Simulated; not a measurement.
# Charge state +1 of V_Li in LiLaO2 (P2_1/c)

Wanted: the geometry of V_Li at charge +1 in LiLaO2 (P2_1/c), and the states that it brings. We take a cell of 64 host atoms with 1 Li taken out.

Main program and level: unnamed code; plane-wave PAW DFT, PBEsol; relaxation and single points of a defect supercell at fixed charge in a uniform background.

### Step 1. Starting point

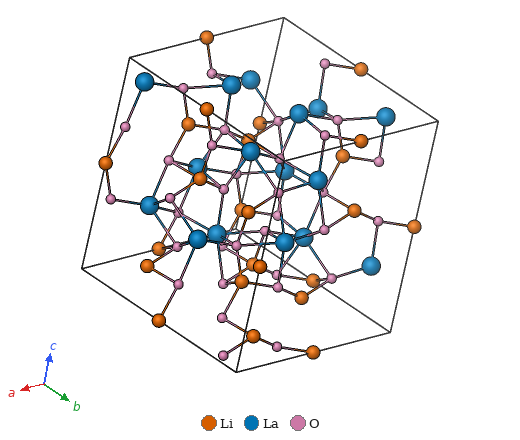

The starting structure, seen slightly off an axis (lithium orange, lanthanum blue, oxygen pink). Bonds to atoms that aren't drawn are left out. Some periodic images of atoms are drawn too.

The cell holds 63 atoms: 15 Li, 16 La and 32 O. Cell: a = 10.981 Å, b = 9.563 Å, c = 10.981 Å, α = 111.2°, β = 111.8°, γ = 111.1°. It derives from LiLaO2 (space group P2_1/c). Nearest the centre at fractional (0.664, 0.676, 0.653): O51 at 1.91 Å, O55 at 1.99 Å, O43 at 2.13 Å, O39 at 2.13 Å, La31 at 2.75 Å, O56 at 2.87 Å, La27 at 2.95 Å, La26 at 3.09 Å. The cell carries charge +1.

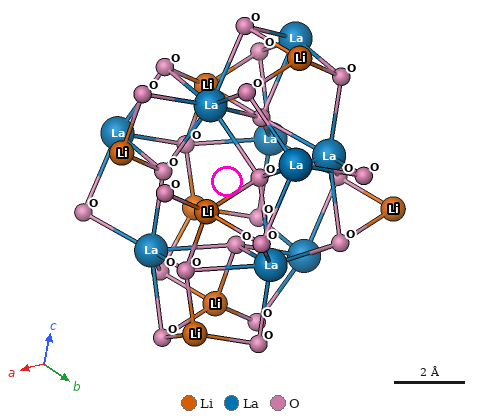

The atoms within 5 Å of the centre. A ring marks the centre wherever it is empty.

The host's dielectric constants go in as inputs: (4.50, 4.58, 4.51) for the electrons alone, principal values (19.87, 20.07, 24.42) with the ions, from a response run on this crystal (DFPT, PBEsol) at that run's own cell.

The cell's shortest repeat is 9.6 Å.

### Step 2. Geometry, PBEsol

Each atom starts 0.05 Å or so off its site in a random direction. Forces are taken at one point at (¼, ¼, ¼). The cell holds 1 electron fewer than the neutral one, with a uniform background that keeps it neutral on the whole.

Contents of qp1.relax/input.yaml:

```yaml
crystal:
  lattice:
    - [-7.10172383, 6.15869257, 5.67639954]
    - [4.55785073, -6.15869257, 5.72242795]
    - [7.10172383, 6.15869257, -5.67639954]
  atoms:
    - { symbol: Li, position: [0.33570452, 0.3238903, 0.34722589] }
    - { symbol: Li, position: [0.33570452, 0.8238903, 0.84722589] }
    - { symbol: Li, position: [0.83570452, 0.3238903, 0.84722589] }
    - { symbol: Li, position: [0.83570452, 0.8238903, 0.34722589] }
    - { symbol: Li, position: [0.02333559, 0.4261097, 0.26181421] }
    - { symbol: Li, position: [0.02333559, 0.9261097, 0.76181421] }
    - { symbol: Li, position: [0.52333559, 0.4261097, 0.76181421] }
    - { symbol: Li, position: [0.52333559, 0.9261097, 0.26181421] }
    - { symbol: Li, position: [0.16429548, 0.1761097, 0.65277411] }
    - { symbol: Li, position: [0.16429548, 0.6761097, 0.15277411] }
    - { symbol: Li, position: [0.66429548, 0.1761097, 0.15277411] }
    - { symbol: Li, position: [0.66429548, 0.6761097, 0.65277411] }
    - { symbol: Li, position: [0.47666441, 0.0738903, 0.73818579] }
    - { symbol: Li, position: [0.47666441, 0.5738903, 0.23818579] }
    - { symbol: Li, position: [0.97666441, 0.0738903, 0.23818579] }
    - { symbol: Li, position: [0.97666441, 0.5738903, 0.73818579] }
    - { symbol: La, position: [0.31346854, 0.49787746, 0.61403179] }
    - { symbol: La, position: [0.31346854, 0.99787746, 0.11403179] }
    - { symbol: La, position: [0.81346854, 0.49787746, 0.11403179] }
    - { symbol: La, position: [0.81346854, 0.99787746, 0.61403179] }
    - { symbol: La, position: [0.11615433, 0.25212254, 0.06559107] }
    - { symbol: La, position: [0.11615433, 0.75212254, 0.56559107] }
    - { symbol: La, position: [0.61615433, 0.25212254, 0.56559107] }
    - { symbol: La, position: [0.61615433, 0.75212254, 0.06559107] }
    - { symbol: La, position: [0.18653146, 0.00212254, 0.38596821] }
    - { symbol: La, position: [0.18653146, 0.50212254, 0.88596821] }
    - { symbol: La, position: [0.68653146, 0.00212254, 0.88596821] }
    - { symbol: La, position: [0.68653146, 0.50212254, 0.38596821] }
    - { symbol: La, position: [0.38384567, 0.24787746, 0.93440893] }
    - { symbol: La, position: [0.38384567, 0.74787746, 0.43440893] }
    - { symbol: La, position: [0.88384567, 0.24787746, 0.43440893] }
    - { symbol: La, position: [0.88384567, 0.74787746, 0.93440893] }
    - { symbol: O, position: [0.12729314, 0.05250471, 0.16469353] }
    - { symbol: O, position: [0.12729314, 0.55250471, 0.66469353] }
    - { symbol: O, position: [0.62729314, 0.05250471, 0.66469353] }
    - { symbol: O, position: [0.62729314, 0.55250471, 0.16469353] }
    - { symbol: O, position: [0.11218881, 0.19749529, 0.82478842] }
    - { symbol: O, position: [0.11218881, 0.69749529, 0.32478842] }
    - { symbol: O, position: [0.61218881, 0.19749529, 0.32478842] }
    - { symbol: O, position: [0.61218881, 0.69749529, 0.82478842] }
    - { symbol: O, position: [0.37270686, 0.44749529, 0.83530647] }
    - { symbol: O, position: [0.37270686, 0.94749529, 0.33530647] }
    - { symbol: O, position: [0.87270686, 0.44749529, 0.33530647] }
    - { symbol: O, position: [0.87270686, 0.94749529, 0.83530647] }
    - { symbol: O, position: [0.38781119, 0.30250471, 0.17521158] }
    - { symbol: O, position: [0.38781119, 0.80250471, 0.67521158] }
    - { symbol: O, position: [0.88781119, 0.30250471, 0.67521158] }
    - { symbol: O, position: [0.88781119, 0.80250471, 0.17521158] }
    - { symbol: O, position: [0.08328271, 0.18499896, 0.47130777] }
    - { symbol: O, position: [0.08328271, 0.68499896, 0.97130777] }
    - { symbol: O, position: [0.58328271, 0.18499896, 0.97130777] }
    - { symbol: O, position: [0.58328271, 0.68499896, 0.47130777] }
    - { symbol: O, position: [0.28630881, 0.06500104, 0.64828375] }
    - { symbol: O, position: [0.28630881, 0.56500104, 0.14828375] }
    - { symbol: O, position: [0.78630881, 0.06500104, 0.14828375] }
    - { symbol: O, position: [0.78630881, 0.56500104, 0.64828375] }
    - { symbol: O, position: [0.41671729, 0.31500104, 0.52869223] }
    - { symbol: O, position: [0.41671729, 0.81500104, 0.02869223] }
    - { symbol: O, position: [0.91671729, 0.31500104, 0.02869223] }
    - { symbol: O, position: [0.91671729, 0.81500104, 0.52869223] }
    - { symbol: O, position: [0.21369119, 0.43499896, 0.35171625] }
    - { symbol: O, position: [0.21369119, 0.93499896, 0.85171625] }
    - { symbol: O, position: [0.71369119, 0.43499896, 0.85171625] }
    - { symbol: O, position: [0.71369119, 0.93499896, 0.35171625] }
  supercell: [1, 1, 1]
  defects: [{ vacancy: 11 }]
total_charge: 1
basis:
  ecutwfc: 420
  xc_grid: 2
hamiltonian:
  xc: pbesol
kpoints:
  mp_grid: { grid: [1, 1, 1], shift: [0.25, 0.25, 0.25] }
scf:
  occupations: { method: fixed }
  max_iter: 100
output:
  forces: true
  charged_corrections:
    epsilon: [4.5, 4.58, 4.51]
    static_epsilon: [[20.94, 0.0, 1.74], [0.0, 19.87, 0.0], [1.74, 0.0, 23.55]]
relax:
  f_tol: 0.02
  max_steps: 80
  random_displacement: { amplitude: 0.05, seed: 2520 }
checkpoint:
  write: "../qp1.relax.run"
  compress: false
  write_wavefunctions: true
  write_every: 100000
```

Started as:

```
$ dft run input.yaml --threads 4 --pin off --max-ram 7536MiB --backend cpu --events-out ev --progress --plain --runs-dir out
```

Numbers of over 12 decimals in the logs are rounded to 6 here.

Log:

```text
[... repeated set-up lines and file paths are left out, and long positions are rounded to six places ...]
Engine: dft, aarch64-unknown-linux-gnu
Pseudopotentials: kind: paw
Pseudopotential: Li, paw, valence charge 3, recommended cutoff 420 eV (normal), Li.paw
Pseudopotential: La, paw, valence charge 11, recommended cutoff 420 eV (normal), La.paw
Pseudopotential: O, paw, valence charge 6, recommended cutoff 420 eV (normal), O.paw
Functional definition: PBEsol
  exchange = pbesol_x
  correlation = pbesol_c
Crystal: 63 atoms, lattice volume = 819.245 Å³
Basis set: ecut = 420 eV, 16015 PW (Γ), exchange–correlation on 150×128×150 points (8 copies of the dense FFT grid, shifted against one another)
Bands: 269, of which v1, the nominal top of the filled ones, is band 206 counted from 1 (205 counted from 0)
Symmetry: 1 space group operations
k-points: 1
Non-local potential: Li, projectors of the file, l = 0: 3, l = 1: 2, l = 2: 1
Non-local potential: La, projectors of the file, l = 0: 3, l = 1: 2, l = 2: 2, l = 3: 3
Non-local potential: O, projectors of the file, l = 0: 2, l = 1: 2, l = 2: 1
PAW form: soft (Blöchl's): semilocal exchange-correlation on the pseudo side does not see the compensation charge
PAW frozen core: La, regenerated for the run's functional, and the local potential with it (the file was generated under x = pbe(κ = 0.804, μ = 0.219515), c = pbe(β = 0.066725))
PAW frozen core: O, regenerated for the run's functional, and the local potential with it (the file was generated under x = pbe(κ = 0.804, μ = 0.219515), c = pbe(β = 0.066725))
PAW one-centre angular grid: Li, 110 points (default); XC on 64 Gauss nodes
PAW one-centre angular grid: La, 590 points (default); XC on 64 Gauss nodes
PAW one-centre angular grid: O, 110 points (default); XC on 64 Gauss nodes
Initial density: superposition of atomic densities (neutral atoms scaled as one to the charged cell's electrons: chi_scale 0, normalization atom), corrected by the library's trained network
Initial wavefunctions: pseudopotential atomic-orbital guess
Functional: x = pbesol(κ = 0.804, μ = 0.123457), c = pbesol(β = 0.046)
SCF iter   1: F=—  HF=-119677.853996 eV  |F-HF|=—  |Δ(HF+E_count)|=         —  Δρ=2.34e-2  dr2=6.47e0  ethr=1.77e-3  ⟨swp⟩=4.0  Hψ=921  notcnv=0  defer=61
preconditioner: auto → Resta (q_TF=auto, 2.433 Å⁻¹)  ε∞=5.1  [insulator: Δε(μ)=0.154 eV  Ē_g=12.028 eV  n_scr=198 (ndim 8)  ℏωp=24.3 eV  f_vac=0.003  ε∞_Penn≈5.1]
SCF iter   2: F=—  HF=-119678.196482 eV  |F-HF|=—  |Δ(HF+E_count)|=   3.42e-1  Δρ=2.74e-2  dr2=7.18e0  ethr=1.57e-3  ⟨swp⟩=3.0  Hψ=461  notcnv=0  defer=59
SCF iter   3: F=—  HF=-119677.341287 eV  |F-HF|=—  |Δ(HF+E_count)|=   8.55e-1  Δρ=1.91e-2  dr2=4.32e0  ethr=1.57e-3  ⟨swp⟩=2.0  Hψ=302  notcnv=0  defer=60
SCF iter   4: F=—  HF=-119677.233095 eV  |F-HF|=—  |Δ(HF+E_count)|=   1.08e-1  Δρ=1.24e-2  dr2=1.69e0  ethr=1.05e-3  ⟨swp⟩=2.0  Hψ=288  notcnv=0  defer=59
SCF iter   5: F=—  HF=-119677.261507 eV  |F-HF|=—  |Δ(HF+E_count)|=   2.84e-2  Δρ=1.32e-2  dr2=1.86e0  ethr=4.11e-4  ⟨swp⟩=3.0  Hψ=242  notcnv=0  defer=61
SCF iter   6: F=—  HF=-119677.154972 eV  |F-HF|=—  |Δ(HF+E_count)|=   1.07e-1  Δρ=6.66e-3  dr2=4.34e-1  ethr=4.11e-4  ⟨swp⟩=2.0  Hψ=212  notcnv=0  defer=58
SCF iter   7: F=—  HF=-119677.163912 eV  |F-HF|=—  |Δ(HF+E_count)|=   8.94e-3  Δρ=7.29e-3  dr2=5.89e-1  ethr=1.05e-4  ⟨swp⟩=2.0  Hψ=230  notcnv=0  defer=61
SCF iter   8: F=—  HF=-119677.139370 eV  |F-HF|=—  |Δ(HF+E_count)|=   2.45e-2  Δρ=4.53e-3  dr2=2.47e-1  ethr=1.05e-4  ⟨swp⟩=2.0  Hψ=212  notcnv=0  defer=58
SCF iter   9: F=—  HF=-119677.143463 eV  |F-HF|=—  |Δ(HF+E_count)|=   4.09e-3  Δρ=9.66e-3  dr2=1.12e0  ethr=5.98e-5  ⟨swp⟩=2.0  Hψ=213  notcnv=0  defer=61  recentre
SCF iter  10: F=—  HF=-119677.132532 eV  |F-HF|=—  |Δ(HF+E_count)|=   1.09e-2  Δρ=2.23e-3  dr2=6.37e-2  ethr=5.98e-5  ⟨swp⟩=2.0  Hψ=212  notcnv=0  defer=61
[...]
SCF iter  91: F=—  HF=-119677.127811 eV  |F-HF|=—  |Δ(HF+E_count)|=   7.79e-6  Δρ=7.68e-3  dr2=6.55e-1  ethr=1.16e-6  ⟨swp⟩=1.0  Hψ=211  notcnv=0  defer=58
SCF iter  92: F=—  HF=-119677.127805 eV  |F-HF|=—  |Δ(HF+E_count)|=   6.57e-6  Δρ=9.42e-4  dr2=1.06e-2  ethr=1.16e-6  ⟨swp⟩=1.0  Hψ=211  notcnv=0  defer=58
SCF iter  93: F=—  HF=-119677.128217 eV  |F-HF|=—  |Δ(HF+E_count)|=   4.12e-4  Δρ=9.70e-3  dr2=1.12e0  ethr=1.16e-6  ⟨swp⟩=1.0  Hψ=211  notcnv=0  defer=58  recentre
SCF iter  94: F=—  HF=-119677.128213 eV  |F-HF|=—  |Δ(HF+E_count)|=   3.47e-6  Δρ=9.71e-3  dr2=1.12e0  ethr=1.16e-6  ⟨swp⟩=1.0  Hψ=211  notcnv=0  defer=58
SCF iter  95: F=—  HF=-119677.127830 eV  |F-HF|=—  |Δ(HF+E_count)|=   3.84e-4  Δρ=9.21e-3  dr2=1.01e0  ethr=1.16e-6  ⟨swp⟩=1.0  Hψ=211  notcnv=0  defer=58
SCF iter  96: F=—  HF=-119677.127806 eV  |F-HF|=—  |Δ(HF+E_count)|=   2.40e-5  Δρ=8.27e-4  dr2=8.11e-3  ethr=1.16e-6  ⟨swp⟩=1.0  Hψ=211  notcnv=0  defer=58
SCF iter  97: F=—  HF=-119677.127804 eV  |F-HF|=—  |Δ(HF+E_count)|=   1.48e-6  Δρ=7.64e-4  dr2=6.97e-3  ethr=1.16e-6  ⟨swp⟩=1.0  Hψ=211  notcnv=0  defer=58
SCF iter  98: F=—  HF=-119677.127802 eV  |F-HF|=—  |Δ(HF+E_count)|=   2.08e-6  Δρ=8.16e-4  dr2=7.89e-3  ethr=1.16e-6  ⟨swp⟩=1.0  Hψ=484  notcnv=0
SCF iter  99: F=—  HF=-119677.127801 eV  |F-HF|=—  |Δ(HF+E_count)|=   6.99e-7  Δρ=8.35e-4  dr2=8.24e-3  ethr=1.16e-6  ⟨swp⟩=1.0  Hψ=484  notcnv=0
SCF iter 100: F=—  HF=-119677.127802 eV  |F-HF|=—  |Δ(HF+E_count)|=   9.12e-7  Δρ=9.21e-4  dr2=1.01e-2  ethr=1.16e-6  ⟨swp⟩=1.0  Hψ=484  notcnv=0
Error: did not converge after 100 iterations: dr2 = 1.01e-2 (threshold 1.00e-5), under the density mixer `msr1`, which `scf.mixing.algorithm: auto` chose by the deck's other keys (type `scf.mixing.algorithm: msr1` to keep it); [...]
```

The job ended after 64 s (4 threads of Arm Neoverse V1, shared host; peak memory 1.5 GiB).

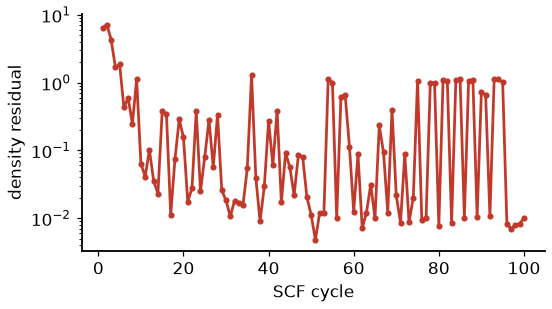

Residual by cycle in this run.

No converged result was reached; the numbers in the log don't describe the system.

After 100 cycles the residual stands at 0.010, against 0.0048 at cycle 51 and a least value of 0.0048. The cap of 100 cycles in the input ended the loop.

The program's message: “Error: did not converge after 100 iterations: dr2 = 1.01e-2 (threshold 1.00e-5), under the density mixer `msr1`, which `scf.mixing.algorithm: auto` chose by the deck's other keys (type `scf.mixing.alg …”

(Continued in part 2 of 3.)

[Logs are printed without paths, hosts, clocks, repeated set-up lines and the standing remarks that a program may print on its own settings, such as how far it seeks lower states.]

[Hosts, paths, dates, database ids (printed as entryN), source tags and the programs' standing remarks are cut or masked in the printed files.]

[A defect's name tells the site on which it was built; relaxed atoms can leave that site.]

[For some hosts the program warned that the k-mesh of the response run may be too coarse for force constants and the static dielectric constant; such warnings are not shown here.]
